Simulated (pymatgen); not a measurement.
# X-ray and neutron powder patterns of BiSCl

BiSCl, orthorhombic, space group Pnma (No. 62), with a = 7.700 Å, b = 4.000 Å and c = 9.870 Å. Both patterns were computed from this one structure by kinematic theory, for Cu Kα₁ radiation (1.5406 Å) and neutrons of 1.225 Å (nuclear scattering alone). The axis Q = 4π sin θ/λ doesn’t depend on the wavelength, so lines of the same planes stand at the same place.

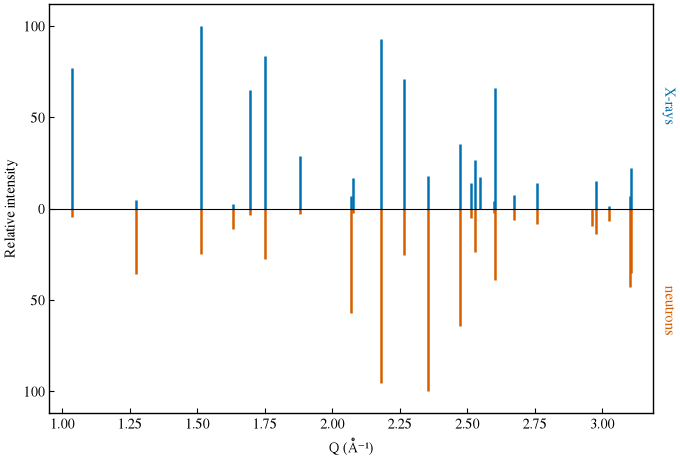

In the range that both cover, (102) (d = 4.155 Å) is the strongest line with X-rays and (211) (d = 2.670 Å) with neutrons. (211) goes from 18 % with X-rays to 100 % with neutrons. (102) goes from 100 % with X-rays to 25 % with neutrons. X-rays scatter from electrons, so Bi with 83 of them outweighs S with 16, and the atoms' scattering falls off towards high Q. Neutrons scatter from nuclei, without such a fall-off, and with scattering lengths that have nothing to do with the number of electrons: 8.5 fm for Bi, 9.6 fm for Cl and 2.8 fm for S. Both patterns are scaled to their strongest line in the range shown; lines under about 0.5 % are missing.

What the underlying runs cost (pymatgen, BiSCl), all on 1 thread of Arm Neoverse V2, shared host:

| run | wall time |
| --- | --- |
| X-ray powder pattern | 1.3 s |
| neutron powder pattern | 1.2 s |
